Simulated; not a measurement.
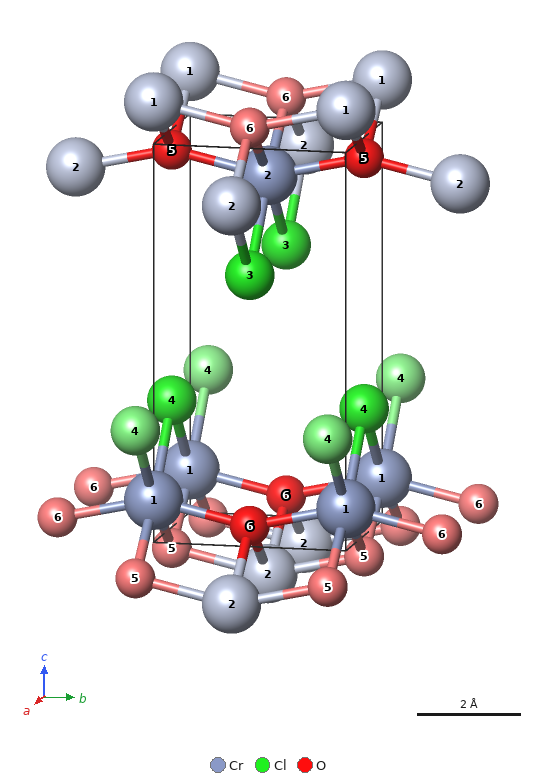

**Figure 1.** The starting structure (ball-and-stick view of the cell of the calculation, seen slightly off an axis; neighbours outside the cell are drawn fainter; atoms are numbered from 1 in the order of the input). Near neighbours in the crystal (not all of them lie inside the picture): Cr has 2 Cl at 2.32 Å and 4 O at 1.98 to 2.03 Å; Cl has 2 Cr at 2.32 Å; O has 4 Cr at 1.98 to 2.03 Å.

**Run report: CrClO, geometry relaxation (part 1 of 2)**

System: CrClO (Pmmn, 6 atoms in the cell).
Method: DFT PBE+D3(BJ), scalar-relativistic, plane waves, PAW, spin-polarised.

The structure derives from a Materials Project entry. Figures and captions count atoms from 1; the log counts them from 0 in places.

### Input file
```yaml
crystal:
  lattice:
    - [3.19007562, 0.0, 0.0]
    - [0.0, 3.86656054, 0.0]
    - [0.0, 0.0, 7.95246044]
  atoms:
    - { symbol: Cr, position: [0.0, 0.0, 0.10604032], spin: 3.0 }
    - { symbol: Cr, position: [0.5, 0.5, 0.89395968], spin: 3.0 }
    - { symbol: Cl, position: [0.0, 0.5, 0.68142194] }
    - { symbol: Cl, position: [0.5, 0.0, 0.31857806] }
    - { symbol: O, position: [0.5, 0.0, 0.9478179] }
    - { symbol: O, position: [0.0, 0.5, 0.0521821] }
basis:
  ecutwfc: 420
  ecutrho_ratio: 4
kpoints:
  mp_grid: { grid: [6, 6, 4] }
hamiltonian:
  xc: pbe
  dispersion: d3bj
scf:
  occupations: { method: gaussian, width: 0.05 }
output:
  forces: true
  stress: true
  eigenvalues: true
  populations: true
magnetization:
  spin_polarized: true
relax:
  f_tol: 0.03
  max_steps: 60
  cell: { stress_tol: 0.3 }
```

Hardware: 4 threads of AMD EPYC (Zen 5), 64 GiB of memory available, shared host.

Launch command:
```bash
dft run input.yaml --threads 4 --pin off --max-ram 10240MiB --backend cpu --events-out ev --progress --plain --runs-dir out
```

### The program's output
```
Engine: dft, x86_64-unknown-linux-gnu
Pseudopotentials: kind: paw
Pseudopotential: Cr, paw, valence charge 14, recommended cutoff 420 eV (normal), Cr.paw
Pseudopotential: Cl, paw, valence charge 7, recommended cutoff 420 eV (normal), Cl.paw
Pseudopotential: O, paw, valence charge 6, recommended cutoff 420 eV (normal), O.paw
Functional definition: PBE
  parameter kappa = 0.804
  parameter beta = 0.06672455060314922
  exchange = pbe_x(kappa = kappa, mu = beta*pi^2/3)
  correlation = pbe_c(beta = beta)
Crystal: 6 atoms, lattice volume = 98.091 Å³
Basis set: ecut = 420 eV, 1949 PW (Γ), exchange–correlation on 48×54×108 points (8 copies of the dense FFT grid, shifted against one another)
Bands: 36, of which v1, the nominal top of the filled ones, is band 27 counted from 1 (26 counted from 0)
Symmetry: 8 space group operations
Space group: Pmmn (ITA 59), of the structure as read, at distance tolerance 4.6e-5 Å
Magnetic group: BNS 59.405 (UNI 503), of the structure as read, at distance tolerance 4.6e-5 Å
k-points: 48 of 144
Non-local potential: Cr, projectors of the file, l = 0: 3, l = 1: 2, l = 2: 3, l = 3: 1
Non-local potential: Cl, projectors of the file, l = 0: 2, l = 1: 2, l = 2: 2
Non-local potential: O, projectors of the file, l = 0: 2, l = 1: 2, l = 2: 1
PAW form: soft (Blöchl's): semilocal exchange-correlation on the pseudo side does not see the compensation charge
PAW one-centre angular grid: Cr, 590 points (default); XC on 64 Gauss nodes
PAW one-centre angular grid: Cl, 110 points (default); XC on 64 Gauss nodes
PAW one-centre angular grid: O, 110 points (default); XC on 64 Gauss nodes
Initial density: superposition of atomic densities (chi_scale 0.1, normalization cell, long waves kept (reshape's long-wave potential 0.72 eV rms))
Starting moments: Σ|m| = 6 μB on 2 of 6 sites
Initial wavefunctions: pseudopotential atomic-orbital guess
Functional: x = pbe(κ = 0.804, μ = 0.2195149727645171), c = pbe(β = 0.06672455060314922)
SCF iter   1: F=—  HF=-10058.245231 eV  |F-HF|=—  |Δ(HF+E_count)|=         —  Δρ=6.25e-2 (↑6.25e-2 ↓3.61e-2)  dr2=2.47e1  dr2_m=7.38e-1  M=5.943 μB ∫|m|=6.249 μB  β_m=0.30  ethr=3.10e-3  ⟨swp⟩=6.6  Hψ=14361  notcnv=0
Mixer restart at iter 1: flushing history
preconditioner: auto → Kerker (q_TF=auto, 2.470 Å⁻¹)  [metal: Δε(μ)=0.021 eV  Ē_g=9.664 eV  σ=0.050 eV  W_gap=0.22  n_scr=22 (ndim 8)  ℏωp=23.1 eV  f_vac=0.118  D(μ)=1.84/eV (n_scr^D=10)]
spin=Collinear: Kerker preconditioning applied to the charge; magnetization (m = ρ↑ − ρ↓) channel mixes plain (no charge-response kernel on spin).
SCF iter   2: F=—  HF=-10056.496169 eV  |F-HF|=—  |Δ(HF+E_count)|=    1.75e0  Δρ=3.46e-2 (↑3.46e-2 ↓2.32e-2)  dr2=9.30e0  dr2_m=3.58e-1  M=5.994 μB ∫|m|=6.220 μB  β_m=0.46  ethr=3.10e-3  ⟨swp⟩=3.2  Hψ=7281  notcnv=0  defer=171
preconditioner: auto → Resta (q_TF=auto, 2.470 Å⁻¹)  ε∞=6.6  [insulator: Δε(μ)=0.056 eV  Ē_g=9.781 eV  σ=0.050 eV  W_gap=0.54  n_scr=22 (ndim 8)  ℏωp=23.1 eV  f_vac=0.097  D(μ)=0.26/eV (n_scr^D=0)  ε∞_Penn≈6.6]
spin=Collinear: Resta preconditioning applied to the charge; magnetization (m = ρ↑ − ρ↓) channel mixes plain (no charge-response kernel on spin).
SCF iter   3: F=—  HF=-10055.289116 eV  |F-HF|=—  |Δ(HF+E_count)|=    1.21e0  Δρ=1.22e-2 (↑1.22e-2 ↓1.04e-2)  dr2=1.57e0  dr2_m=4.88e-2  M=6.000 μB ∫|m|=6.187 μB  β_m=0.59  ethr=3.10e-3  ⟨swp⟩=2.3  Hψ=5331  notcnv=0  defer=175
SCF iter   4: F=—  HF=-10055.065074 eV  |F-HF|=—  |Δ(HF+E_count)|=   2.24e-1  Δρ=5.93e-3 (↑5.93e-3 ↓5.05e-3)  dr2=2.01e-1  dr2_m=1.27e-3  M=6.000 μB ∫|m|=6.170 μB  β_m=0.70  ethr=2.90e-3  ⟨swp⟩=2.0  Hψ=4951  notcnv=0  defer=192
SCF iter   5: F=—  HF=-10055.061974 eV  |F-HF|=—  |Δ(HF+E_count)|=         —  Δρ=4.82e-3 (↑4.82e-3 ↓3.98e-3)  dr2=6.20e-2  dr2_m=6.89e-4  M=6.000 μB ∫|m|=6.169 μB  β_m=0.70  ethr=3.72e-4  ⟨swp⟩=2.0  Hψ=5569  notcnv=0  defer=192
Mixer restart at iter 5: flushing history
SCF iter   6: F=—  HF=-10055.062084 eV  |F-HF|=—  |Δ(HF+E_count)|=   1.10e-4  Δρ=3.14e-3 (↑3.14e-3 ↓2.72e-3)  dr2=3.56e-2  dr2_m=1.59e-4  M=6.000 μB ∫|m|=6.166 μB  β_m=0.59  ethr=1.15e-4  ⟨swp⟩=2.0  Hψ=6720  notcnv=0  defer=192
SCF iter   7: F=—  HF=-10055.058297 eV  |F-HF|=—  |Δ(HF+E_count)|=   3.79e-3  Δρ=9.24e-4 (↑9.24e-4 ↓8.09e-4)  dr2=5.46e-3  dr2_m=4.39e-5  M=6.000 μB ∫|m|=6.168 μB  β_m=0.79  ethr=6.59e-5  ⟨swp⟩=2.1  Hψ=5617  notcnv=0  defer=192
SCF iter   8: F=—  HF=-10055.061342 eV  |F-HF|=—  |Δ(HF+E_count)|=   3.04e-3  Δρ=5.66e-4 (↑5.66e-4 ↓3.27e-4)  dr2=7.82e-4  dr2_m=2.07e-5  M=6.000 μB ∫|m|=6.167 μB  β_m=0.70  ethr=1.01e-5  ⟨swp⟩=2.0  Hψ=5400  notcnv=0  defer=192
SCF iter   9: F=—  HF=-10055.061562 eV  |F-HF|=—  |Δ(HF+E_count)|=   2.21e-4  Δρ=1.11e-4 (↑1.11e-4 ↓9.55e-5)  dr2=5.03e-5  dr2_m=9.86e-7  M=6.000 μB ∫|m|=6.168 μB  β_m=0.75  ethr=1.45e-6  ⟨swp⟩=2.0  Hψ=5486  notcnv=0  defer=192
SCF iter  10: F=—  HF=-10055.061484 eV  |F-HF|=—  |Δ(HF+E_count)|=   7.79e-5  Δρ=6.36e-5 (↑6.36e-5 ↓4.01e-5)  dr2=8.11e-6  dr2_m=2.60e-7  M=6.000 μB ∫|m|=6.167 μB  β_m=0.87  ethr=9.32e-8  ⟨swp⟩=2.0  Hψ=5004  notcnv=0  defer=192
SCF iter  11: F=—  HF=-10055.061494 eV  |F-HF|=—  |Δ(HF+E_count)|=   9.58e-6  Δρ=9.20e-6 (↑8.69e-6 ↓9.20e-6)  dr2=3.83e-7  dr2_m=5.70e-9  M=6.000 μB ∫|m|=6.168 μB  β_m=0.94  ethr=1.50e-8  ⟨swp⟩=2.1  Hψ=5089  notcnv=0  defer=192
SCF iter  12: F=—  HF=-10055.061495 eV  |F-HF|=—  |Δ(HF+E_count)|=   7.50e-7  Δρ=7.74e-6 (↑7.74e-6 ↓5.56e-6)  dr2=1.58e-7  dr2_m=2.08e-9  M=6.000 μB ∫|m|=6.168 μB  β_m=0.97  ethr=7.10e-10  ⟨swp⟩=2.2  Hψ=5817  notcnv=0  defer=192
SCF iter  13: F=—  HF=-10055.061495 eV  |F-HF|=—  |Δ(HF+E_count)|=   4.70e-8  Δρ=1.54e-6 (↑1.54e-6 ↓1.34e-6)  dr2=7.78e-9  dr2_m=8.49e-11  M=6.000 μB ∫|m|=6.168 μB  β_m=0.98  ethr=2.93e-10  ⟨swp⟩=2.2  Hψ=4862  notcnv=0  defer=192
SCF iter  14: F=-10055.061495 eV  HF=-10055.061495 eV  |F-HF|=2.91e-11  |Δ(HF+E_count)|=   6.52e-9  Δρ=4.07e-7 (↑3.01e-7 ↓4.07e-7)  dr2=5.33e-10  dr2_m=9.05e-12  M=6.000 μB ∫|m|=6.168 μB  ethr=1.44e-11  ⟨swp⟩=9.5  Hψ=13271  notcnv=0
SCF 1 converged in 14 iterations: F = -10055.061495 eV  dr2 = 5.33e-10
  greatest PAW one-centre occupation: 1.000 electrons in one spin orbital (limit 2), on the Cr atom at site 1 (counted from 0), in its partial waves of l = 0
relax step   1: F+E_penalty+E_count = -10055.06149478 eV  Δ(F+E_penalty+E_count) = +0.000e0 eV  max|allowed force component| = 9.049e-2 eV/Å  Δτ_max = 0.0000 Å  P = -0.113 GPa  Ω = 98.091 Å³  (14 SCF iters, dr2 threshold 1.00e-7 eV, accepted)
Crystal: 6 atoms, lattice volume = 96.248 Å³
Basis set: ecut = 420 eV, 1885 PW (Γ), exchange–correlation on 48×54×108 points (8 copies of the dense FFT grid, shifted against one another)
Initial density: handed on by an earlier stage of this run
Starting moments: Σ|m| = 6 μB on 2 of 6 sites; this step starts from the density that it was given
Initial wavefunctions: those handed on with the density
iter 1 solved again at ethr=1.78e-5 eV; its pass at ethr=3.10e-3 eV (dr2=9.62e-3 eV) is discarded
SCF iter   1: F=—  HF=-10055.062250 eV  |F-HF|=—  |Δ(HF+E_count)|=         —  Δρ=3.94e-3 (↑3.94e-3 ↓2.18e-3)  dr2=9.94e-3  dr2_m=5.26e-3  M=6.000 μB ∫|m|=6.165 μB  β_m=0.65  ethr=1.78e-5  ⟨swp⟩=1.7  Hψ=15834  notcnv=0
preconditioner: auto → Resta (q_TF=auto, 2.478 Å⁻¹)  ε∞=6.4  [insulator: Δε(μ)=0.673 eV  Ē_g=10.024 eV  σ=0.050 eV  W_gap=1.00  n_scr=22 (ndim 8)  ℏωp=23.3 eV  f_vac=0.137  D(μ)=0.00/eV (n_scr^D=0)  ε∞_Penn≈6.4]
spin=Collinear: Resta preconditioning applied to the charge; magnetization (m = ρ↑ − ρ↓) channel mixes plain (no charge-response kernel on spin).
SCF iter   2: F=—  HF=-10055.067450 eV  |F-HF|=—  |Δ(HF+E_count)|=   5.20e-3  Δρ=1.61e-3 (↑1.61e-3 ↓9.09e-4)  dr2=1.68e-3  dr2_m=8.04e-4  M=6.000 μB ∫|m|=6.166 μB  β_m=0.65  ethr=1.78e-5  ⟨swp⟩=2.2  Hψ=4959  notcnv=0
SCF iter   3: F=—  HF=-10055.068544 eV  |F-HF|=—  |Δ(HF+E_count)|=   1.09e-3  Δρ=3.00e-4 (↑3.00e-4 ↓2.30e-4)  dr2=3.50e-4  dr2_m=6.34e-6  M=6.000 μB ∫|m|=6.167 μB  β_m=0.63  ethr=3.12e-6  ⟨swp⟩=2.0  Hψ=5484  notcnv=0
SCF iter   4: F=—  HF=-10055.068546 eV  |F-HF|=—  |Δ(HF+E_count)|=   2.21e-6  Δρ=1.09e-4 (↑1.09e-4 ↓1.05e-4)  dr2=5.64e-5  dr2_m=1.22e-6  M=6.000 μB ∫|m|=6.168 μB  β_m=0.82  ethr=6.49e-7  ⟨swp⟩=2.1  Hψ=4699  notcnv=0
SCF iter   5: F=—  HF=-10055.068574 eV  |F-HF|=—  |Δ(HF+E_count)|=   2.80e-5  Δρ=4.12e-5 (↑4.12e-5 ↓3.50e-5)  dr2=7.03e-6  dr2_m=1.12e-7  M=6.000 μB ∫|m|=6.168 μB  β_m=0.89  ethr=1.05e-7  ⟨swp⟩=2.0  Hψ=4770  notcnv=0
SCF iter   6: F=—  HF=-10055.068581 eV  |F-HF|=—  |Δ(HF+E_count)|=   6.35e-6  Δρ=2.88e-5 (↑2.88e-5 ↓1.04e-5)  dr2=6.86e-7  dr2_m=1.43e-7  M=6.000 μB ∫|m|=6.168 μB  β_m=0.78  ethr=1.30e-8  ⟨swp⟩=2.0  Hψ=5856  notcnv=0
iter 7 did not close the SCF: its close was put off until two iterations running show no level that it waits for move by more than its bar (scf_convergence_deferred on its scf_iter line)
SCF iter   7: F=-10055.068581 eV  HF=-10055.068581 eV  |F-HF|=1.07e-7  |Δ(HF+E_count)|=   7.78e-8  Δρ=5.23e-6 (↑5.23e-6 ↓3.85e-6)  dr2=5.97e-8  dr2_m=4.32e-9  M=6.000 μB ∫|m|=6.168 μB  β_m=0.89  ethr=9.48e-10  ⟨swp⟩=2.4  Hψ=12501  notcnv=0
iter 8 did not close the SCF: its close was put off until two iterations running show no level that it waits for move by more than its bar (scf_convergence_deferred on its scf_iter line)
SCF iter   8: F=-10055.068581 eV  HF=-10055.068581 eV  |F-HF|=2.26e-8  |Δ(HF+E_count)|=   1.31e-7  Δρ=2.81e-6 (↑2.81e-6 ↓2.52e-6)  dr2=3.42e-8  dr2_m=1.00e-10  M=6.000 μB ∫|m|=6.168 μB  β_m=0.95  ethr=1.11e-10  ⟨swp⟩=1.7  Hψ=9245  notcnv=0
SCF iter   9: F=-10055.068581 eV  HF=-10055.068581 eV  |F-HF|=1.35e-10  |Δ(HF+E_count)|=   1.52e-9  Δρ=3.60e-7 (↑3.44e-7 ↓3.60e-7)  dr2=5.57e-10  dr2_m=2.79e-11  M=6.000 μB ∫|m|=6.168 μB  ethr=6.33e-11  ⟨swp⟩=1.2  Hψ=8423  notcnv=0
SCF 2 converged in 9 iterations: F = -10055.068581 eV  dr2 = 5.57e-10
relax step   2: F+E_penalty+E_count = -10055.06858081 eV  Δ(F+E_penalty+E_count) = -7.086e-3 eV  max|allowed force component| = 3.387e-2 eV/Å  Δτ_max = 0.0519 Å  P = -0.023 GPa  Ω = 96.248 Å³  energy of the carried Pulay correction = +3.411e-3 eV  (9 SCF iters, dr2 threshold 5.12e-7 eV, accepted)
Crystal: 6 atoms, lattice volume = 96.251 Å³
Basis set: ecut = 420 eV, 1893 PW (Γ), exchange–correlation on 48×54×108 points (8 copies of the dense FFT grid, shifted against one another)
iter 1 solved again at ethr=5.77e-8 eV; its pass at ethr=3.10e-3 eV (dr2=3.11e-5 eV) is discarded
SCF iter   1: F=—  HF=-10055.069068 eV  |F-HF|=—  |Δ(HF+E_count)|=         —  Δρ=2.20e-4 (↑2.20e-4 ↓1.31e-4)  dr2=1.98e-5  dr2_m=1.59e-5  M=6.000 μB ∫|m|=6.169 μB  β_m=0.65  ethr=5.77e-8  ⟨swp⟩=3.0  Hψ=17114  notcnv=0
preconditioner: auto → Resta (q_TF=auto, 2.478 Å⁻¹)  ε∞=6.4  [insulator: Δε(μ)=0.683 eV  Ē_g=10.023 eV  σ=0.050 eV  W_gap=1.00  n_scr=22 (ndim 8)  ℏωp=23.3 eV  f_vac=0.142  D(μ)=0.00/eV (n_scr^D=0)  ε∞_Penn≈6.4]
spin=Collinear: Resta preconditioning applied to the charge; magnetization (m = ρ↑ − ρ↓) channel mixes plain (no charge-response kernel on spin).
SCF iter   2: F=—  HF=-10055.069105 eV  |F-HF|=—  |Δ(HF+E_count)|=   3.72e-5  Δρ=8.97e-5 (↑8.97e-5 ↓5.60e-5)  dr2=3.60e-6  dr2_m=2.58e-6  M=6.000 μB ∫|m|=6.169 μB  β_m=0.65  ethr=3.67e-8  ⟨swp⟩=2.5  Hψ=5636  notcnv=0
SCF iter   3: F=—  HF=-10055.069113 eV  |F-HF|=—  |Δ(HF+E_count)|=   7.89e-6  Δρ=2.01e-5 (↑2.01e-5 ↓1.47e-5)  dr2=8.42e-7  dr2_m=5.58e-8  M=6.000 μB ∫|m|=6.169 μB  β_m=0.60  ethr=6.67e-9  ⟨swp⟩=2.0  Hψ=5943  notcnv=0
SCF iter   4: F=-10055.069114 eV  HF=-10055.069113 eV  |F-HF|=5.06e-8  |Δ(HF+E_count)|=   8.09e-8  Δρ=6.53e-6 (↑4.61e-6 ↓6.53e-6)  dr2=5.58e-8  dr2_m=9.25e-9  M=6.000 μB ∫|m|=6.169 μB  ethr=4.77e-10  ⟨swp⟩=2.9  Hψ=12235  notcnv=0
SCF 3 converged in 4 iterations: F = -10055.069114 eV  dr2 = 5.58e-8
relax step   3: F+E_penalty+E_count = -10055.06911350 eV  Δ(F+E_penalty+E_count) = -5.327e-4 eV  max|allowed force component| = 1.582e-2 eV/Å  Δτ_max = 0.0011 Å  P = -0.020 GPa  Ω = 96.251 Å³  energy of the carried Pulay correction = +3.405e-3 eV  (4 SCF iters, dr2 threshold 2.58e-7 eV, accepted)
Initial wavefunctions: pseudopotential atomic-orbital guess (no wavefunctions were taken with the density)
iter 1 solved again at ethr=2.06e-7 eV; its pass at ethr=3.10e-3 eV (dr2=1.11e-4 eV) is discarded
```

The PBE+D3(BJ) cell relaxation behind this (6 atoms in its input) needed 8.5 s on 4 threads of AMD EPYC 9R45 (Zen 5). The machine was shared with other jobs. The program was a development build.
